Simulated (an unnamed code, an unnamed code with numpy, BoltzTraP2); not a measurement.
# GaN: band edges, effective masses and transport, part 3 of 4

Aim: where do the bands of GaN have their extrema, how heavy are electrons and holes, and what Seebeck coefficient follows?

unnamed code; DFT PBEsol, scalar-relativistic, plane waves, PAW.

So far, gap on the ground-state mesh (eV): step 2 (a first look on a coarse mesh) 1.91; step 3 (relaxing the atoms, k-mesh 12×12×6, smearing width 0.02 eV) 1.92; step 5 (k-mesh 12×12×6, smearing width 0.01 eV, other band count) 1.92.

The database entry behind the starting cell differs from later determinations by our own check (about 0.3 % short, ideal inner coordinate), so it need not match the best structure at ambient conditions.

## (6) Boltzmann transport at constant relaxation time

The bands are interpolated by star functions and summed on a fine mesh. With rigid bands and one relaxation time τ, the Seebeck coefficient is free of τ and the conductivities scale with it.

This step: DFT PBEsol, scalar-relativistic, plane waves, PAW (unnamed code with numpy post-processing).

Numbers from this step:

```yaml
hole_density_of_states_mass_at_300_k: 2.56 m_e, all valleys
electron_density_of_states_mass_at_300_k: 0.172 m_e, all valleys; rough where light
gap_used: 1.921 eV
```

Rigid bands, constant relaxation time; rows that the mesh does not resolve are left out; y agrees with x. Transport, by row, the first 40 of 45 rows:

```
T (K)  doping (cm^-3, + holes)  mu - E_VBM (eV)  S x (uV/K)  S z (uV/K)  sigma/tau x (1/(Ω m s))  sigma/tau z (1/(Ω m s))  kappa_e/tau x (W/(m K s))  kappa_e/tau z (W/(m K s))  S² sigma/tau x (W/(m K² s))  S² sigma/tau z (W/(m K² s))  R_H, B along z (cm³/C)  Lorenz number (1e-8 V²/K²)  conductivity mass (m_e)  minority/majority carriers  mean S with tau ~ 1/DOS (uV/K)
  300                 -1.00e21            3.129        -8.5        -9.5                  5.98e19                  6.68e19                    4.39e14                    4.88e14                       4.34e9                       6.07e9                -0.00625                        2.44                    0.453                    2.80e-54                             0.5
  300                 -3.00e20            2.601       -15.5       -15.8                  2.59e19                  2.88e19                    1.89e14                    2.10e14                       6.20e9                       7.18e9                 -0.0208                        2.43                    0.315                    6.90e-45                            -4.1
  300                 -1.00e20            2.297       -28.2       -28.3                  1.10e19                  1.22e19                    7.91e13                    8.77e13                       8.75e9                       9.82e9                 -0.0625                         2.4                    0.247                    2.60e-39                            -9.9
  300                 -3.00e19            2.104       -57.1       -56.9                  3.88e18                  4.32e18                    2.69e13                    2.99e13                      1.26e10                      1.40e10                  -0.208                        2.31                     0.21                    1.50e-35                           -32.8
  300                 -1.00e19            2.009      -105.7        -106                  1.40e18                  1.56e18                    9.01e12                    9.97e12                      1.57e10                      1.76e10                  -0.625                        2.13                    0.193                    1.90e-33                           -71.3
  300                 -1.00e18            1.911      -270.8      -271.4                  1.49e17                  1.65e17                    8.42e11                    9.34e11                      1.10e10                      1.22e10                   -6.24                        1.88                    0.182                    8.20e-31                          -223.3
  300                 -1.00e17            1.847      -465.1      -465.8                  1.50e16                  1.66e16                    8.31e10                    9.19e10                       3.25e9                       3.60e9                   -62.4                        1.84                    0.181                    9.60e-29                          -415.5
  300                  1.00e17           0.1793       816.8       832.1                  1.89e15                  1.62e15                    1.11e10                    1.00e10                       1.26e9                       1.12e9                    91.3                        1.99                     1.57                    9.80e-29                           766.8
  300                  1.00e18           0.1197       618.4       633.7                  1.89e16                  1.62e16                    1.11e11                    1.00e11                       7.22e9                       6.53e9                    9.13                        1.99                     1.57                    9.80e-31                           568.6
  300                  3.00e18           0.0911         524       539.2                  5.66e16                  4.88e16                    3.33e11                    3.01e11                      1.55e10                      1.42e10                    3.04                        1.99                     1.57                    1.10e-31                           474.2
  300                  1.00e19           0.0594       420.9         436                  1.89e17                  1.63e17                    1.11e12                    1.01e12                      3.34e10                      3.10e10                   0.914                        1.99                     1.57                    9.50e-33                           371.6
  300                  3.00e19           0.0293       328.2       342.9                  5.65e17                  4.92e17                    3.36e12                    3.04e12                      6.08e10                      5.79e10                   0.305                           2                     1.56                    9.90e-34                           280.1
  300                  1.00e20          -0.0077       230.8       244.2                  1.88e18                  1.67e18                    1.14e13                    1.04e13                      9.99e10                      9.98e10                  0.0926                        2.03                     1.56                    7.10e-35                           186.7
  300                  3.00e20          -0.0517       151.4         161                  5.60e18                  5.25e18                    3.51e13                    3.30e13                      1.28e11                      1.36e11                  0.0316                        2.09                     1.54                    4.30e-36                           116.2
  300                  1.00e21          -0.1313        81.1        85.3                  1.89e19                  1.90e19                    1.26e14                    1.26e14                      1.24e11                      1.38e11                 0.00964                        2.22                     1.49                    5.90e-38                            59.5
  600                 -3.00e20            2.596       -31.3       -31.1                  2.57e19                  2.86e19                    3.69e14                    4.11e14                      2.52e10                      2.76e10                 -0.0209                         2.4                    0.317                    1.60e-22                            -7.5
  600                 -1.00e20            2.289       -55.9       -56.2                  1.08e19                  1.20e19                    1.49e14                    1.66e14                      3.39e10                      3.80e10                 -0.0628                         2.3                    0.251                    1.80e-19                           -22.5
  600                 -3.00e19             2.09      -107.5      -107.5                  3.77e18                  4.19e18                    4.77e13                    5.30e13                      4.36e10                      4.83e10                  -0.209                        2.11                    0.216                    2.80e-17                             -67
  600                 -1.00e19            1.982      -177.9        -178                  1.34e18                  1.49e18                    1.57e13                    1.75e13                      4.24e10                      4.71e10                  -0.628                        1.96                    0.203                    6.90e-16                          -131.3
  600                 -3.00e18            1.899        -271      -271.2                  4.13e17                  4.59e17                    4.65e12                    5.16e12                      3.03e10                      3.38e10                   -2.09                        1.88                    0.197                    1.10e-14                          -220.5
  600                 -1.00e18            1.837      -362.3      -362.6                  1.39e17                  1.54e17                    1.54e12                    1.71e12                      1.82e10                      2.03e10                   -6.27                        1.85                    0.196                    1.10e-13                          -310.4
  600                 -1.00e17            1.715      -559.2      -559.5                  1.40e16                  1.55e16                    1.54e11                    1.70e11                       4.37e9                       4.85e9                   -62.7                        1.83                    0.195                    1.20e-11                          -506.6
  600                  1.00e17           0.4147       912.9       923.1                  1.88e15                  1.80e15                    2.15e10                    2.08e10                       1.57e9                       1.54e9                    94.4                        1.91                     1.52                    1.20e-11                           866.8
  600                  1.00e18           0.2956       714.5       724.7                  1.88e16                  1.80e16                    2.15e11                    2.08e11                       9.62e9                       9.46e9                    9.44                        1.91                     1.52                    1.20e-13                           668.4
  600                  3.00e18           0.2387       619.9       630.1                  5.65e16                  5.41e16                    6.47e11                    6.23e11                      2.17e10                      2.15e10                    3.15                        1.91                     1.52                    1.30e-14                           573.8
  600                  1.00e19           0.1761       516.3       526.5                  1.88e17                  1.80e17                    2.16e12                    2.08e12                      5.02e10                      5.00e10                   0.944                        1.91                     1.52                    1.20e-15                           470.5
  600                  3.00e19           0.1181       422.2       432.2                  5.65e17                  5.42e17                    6.48e12                    6.26e12                      1.01e11                      1.01e11                   0.315                        1.91                     1.52                    1.30e-16                           376.8
  600                  1.00e20           0.0519       320.4       329.7                  1.88e18                  1.82e18                    2.17e13                    2.11e13                      1.93e11                      1.98e11                  0.0947                        1.93                     1.51                    1.10e-17                           276.6
  600                  3.00e20          -0.0161       230.8       238.6                  5.66e18                  5.56e18                    6.64e13                    6.51e13                      3.01e11                      3.16e11                  0.0317                        1.95                      1.5                    9.70e-19                           190.7
  600                  1.00e21          -0.1154       141.6         146                  1.90e19                  1.93e19                    2.34e14                    2.35e14                      3.80e11                      4.11e11                 0.00952                        2.05                     1.48                    4.30e-20                           109.2
  900                 -3.00e20            2.586         -47       -46.8                  2.54e19                  2.82e19                    5.35e14                    5.95e14                      5.61e10                      6.19e10                  -0.021                        2.34                    0.321                    6.30e-15                           -11.7
  900                 -1.00e20            2.275       -82.7       -82.9                  1.06e19                  1.17e19                    2.09e14                    2.32e14                      7.22e10                      8.06e10                 -0.0632                         2.2                    0.257                    1.00e-12                             -38
  900                 -3.00e19            2.065      -148.6      -148.6                  3.61e18                  4.01e18                    6.51e13                    7.24e13                      7.97e10                      8.87e10                  -0.211                           2                    0.226                    5.20e-11                           -98.6
  900                 -1.00e19            1.939        -228      -228.1                  1.27e18                  1.41e18                    2.16e13                    2.40e13                      6.59e10                      7.33e10                  -0.632                         1.9                    0.214                    7.90e-10                          -174.7
  900                 -3.00e18             1.83      -325.6      -325.7                  3.88e17                  4.31e17                    6.46e12                    7.17e12                      4.12e10                      4.58e10                   -2.11                        1.85                     0.21                     1.10e-8                          -270.5
  900                 -1.00e18             1.74      -418.4      -418.6                  1.30e17                  1.45e17                    2.15e12                    2.39e12                      2.28e10                      2.53e10                   -6.32                        1.83                    0.209                     1.00e-7                          -362.6
  900                 -1.00e17            1.559        -616      -616.1                  1.31e16                  1.45e16                    2.15e11                    2.38e11                       4.96e9                       5.51e9                   -63.2                        1.83                    0.208                     1.10e-5                          -559.9
  900                  1.00e17           0.6711       966.4       973.2                  1.89e15                  1.88e15                    3.28e10                    3.25e10                       1.77e9                       1.78e9                    94.2                        1.92                     1.49                     1.10e-5                           911.3
  900                  1.00e18           0.4925       768.1         775                  1.89e16                  1.88e16                    3.20e11                    3.16e11                      1.12e10                      1.13e10                    9.42                        1.87                     1.49                     1.10e-7                           722.9
  900                  3.00e18           0.4072       673.5       680.3                  5.68e16                  5.65e16                    9.59e11                    9.49e11                      2.57e10                      2.61e10                    3.14                        1.87                     1.49                     1.20e-8                           628.3
```

Mean of the diagonal. Table of Seebeck coefficient by p-type doping:

```
p-type doping (cm^-3)  300 K (μV/K)  600 K (μV/K)  900 K (μV/K)
               1.0e17           822           916           969
               1.0e18           624           718           770
               3.0e18           529           623           676
               1.0e19           426           520           572
               3.0e19           333           426           478
               1.0e20           235           324           375
               3.0e20           155           233           282
               1.0e21          82.5           143           186
```

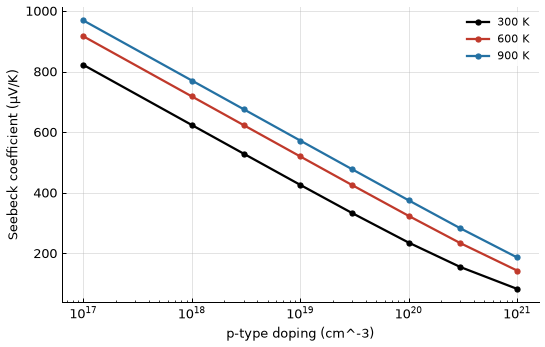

Seebeck coefficient, plotted against p-type doping.

Table of density of states by energy, zero at the valence-band maximum; read off at these points:

```
energy (eV)  density of states (states/eV/cell)
     -1.500                                4.07
     -1.460                                4.12
     -1.250                                2.81
     -1.000                                2.15
     -0.750                                1.51
     -0.500                                1.05
     -0.250                                0.71
      0.000                               0.043
      0.250                                   0
      0.500                                   0
      0.750                                   0
      1.000                                   0
      1.250                                   0
      1.500                                   0
      1.750                                   0
      2.000                               0.009
      2.250                              0.0210
      2.500                               0.026
      2.750                              0.0495
      3.000                               0.069
      3.250                              0.0975
```

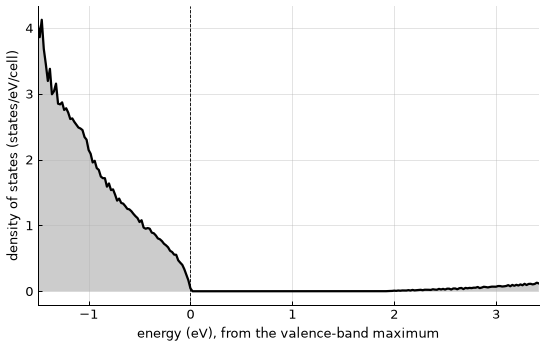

Density of states, plotted against energy.

Settings: bands on 24×24×12 points, 2657 star functions (5 a point), sums on 135×135×72; no shift of the gap.

The thermal density-of-states mass of electrons, 0.17 mₑ, agrees with 0.17 mₑ from the curvature and the valley count.

Wall times in the study that this comes from, which may hold more runs than are used here (GaN, 4 atoms), all on 4 threads of Arm Neoverse V2, shared host:

| program | run | level | k-mesh | cutoff | dense mesh | runs | wall time |
| --- | --- | --- | --- | --- | --- | --- | --- |
| unnamed code | SCF | PBEsol | 6×6×4 | 420 eV | – | 1 | 0.65 s |
| unnamed code | relaxation of atoms | PBEsol | 12×12×6 | 420 eV | – | 2 | 6.2 to 8 s each |
| unnamed code | SCF, dense-mesh levels and bands, from a saved state | PBEsol | 12×12×6 | 420 eV | 24×24×12 | 1 | 11 s |
| unnamed code | SCF and states at listed k-points, from a saved state | PBEsol | 12×12×6 | 420 eV | – | 1 | 4.6 s |
| BoltzTraP2 | BoltzTraP2 interpolation and integration | PBEsol | – | – | 24×24×12 | 1 | 5 s |
| unnamed code | relaxation of atoms and states at listed k-points | PBEsol | 9×9×4 | 420 eV | – | 6 | 1.5 to 8.6 s each |
| unnamed code | DFPT phonons | PBEsol | 12×12×6 | 420 eV | – | 1 | 89 s |
| unnamed code | SCF | PBE, spin-orbit | 12×12×6 | 420 eV | – | 1 | 11 s |
| unnamed code | SCF, dense-mesh levels and bands, from a saved state | PBE, spin-orbit | 12×12×6 | 420 eV | 18×18×10 | 1 | 41 s |
| unnamed code | SCF and states at listed k-points, from a saved state | PBE, spin-orbit | 12×12×6 | 420 eV | – | 1 | 23 s |
| BoltzTraP2 | BoltzTraP2 interpolation and integration | PBE, spin-orbit | – | – | 18×18×10 | 1 | 5.3 s |
| unnamed code | SCF | BLYP | 12×12×6 | 420 eV | – | 1 | 2.1 s |
| unnamed code | SCF (altered settings) | BLYP | 12×12×6 | 420 eV | – | 1 | 1.6 s |
| unnamed code | SCF, dense-mesh levels and bands, from a saved state | BLYP | 12×12×6 | 420 eV | 24×24×12 | 1 | 10 s |
| unnamed code | SCF and states at listed k-points, from a saved state | BLYP | 12×12×6 | 420 eV | – | 1 | 4 s |
| BoltzTraP2 | BoltzTraP2 interpolation and integration | BLYP | – | – | 24×24×12 | 1 | 6.3 s |
| unnamed code | SCF | – | 12×12×6 | 500 eV | – | 1 | 4.8 s |
| unnamed code | SCF, dense-mesh levels and bands, from a saved state | – | 12×12×6 | 500 eV | 18×18×10 | 1 | 13 s |
| unnamed code | SCF and states at listed k-points, from a saved state | – | 12×12×6 | 500 eV | – | 1 | 7.1 s |
| BoltzTraP2 | BoltzTraP2 interpolation and integration | – | – | – | 18×18×10 | 1 | 4.6 s |
| unnamed code | SCF | r2SCAN | 12×12×6 | 500 eV | – | 1 | 4.8 s |
| unnamed code | SCF, dense-mesh levels and bands, from a saved state | r2SCAN | 12×12×6 | 500 eV | 18×18×10 | 1 | 12 s |
| unnamed code | SCF and states at listed k-points, from a saved state | r2SCAN | 12×12×6 | 500 eV | – | 1 | 7.3 s |
| BoltzTraP2 | BoltzTraP2 interpolation and integration | r2SCAN | – | – | 18×18×10 | 1 | 4.3 s |
| unnamed code | SCF | PBE | 12×12×6 | 420 eV | – | 1 | 2 s |
| unnamed code | SCF, dense-mesh levels and bands, from a saved state | PBE | 12×12×6 | 420 eV | 24×24×12 | 1 | 12 s |
| unnamed code | SCF and states at listed k-points, from a saved state | PBE | 12×12×6 | 420 eV | – | 1 | 4.1 s |
| BoltzTraP2 | BoltzTraP2 interpolation and integration | PBE | – | – | 24×24×12 | 1 | 5.2 s |
| unnamed code | SCF | LDA | 12×12×6 | 420 eV | – | 1 | 2.1 s |
| unnamed code | SCF (altered settings) | LDA | 12×12×6 | 420 eV | – | 1 | 1.9 s |
| unnamed code | SCF, dense-mesh levels and bands, from a saved state | LDA | 12×12×6 | 420 eV | 24×24×12 | 1 | 11 s |
| unnamed code | SCF and states at listed k-points, from a saved state | LDA | 12×12×6 | 420 eV | – | 1 | 3.9 s |
| BoltzTraP2 | BoltzTraP2 interpolation and integration | LDA | – | – | 24×24×12 | 1 | 5.2 s |

(Part 3 of 4 ends here.)

[Launcher and loader lines and one remark on files are left out of these logs.]

[Logs are printed without paths, hosts, clocks, repeated set-up lines and the standing remarks that a program may print on its own settings, such as how far it seeks lower states.]

[Hosts, paths, dates, database ids (printed as entryN), source tags and the programs' standing remarks are cut or masked in the printed files.]
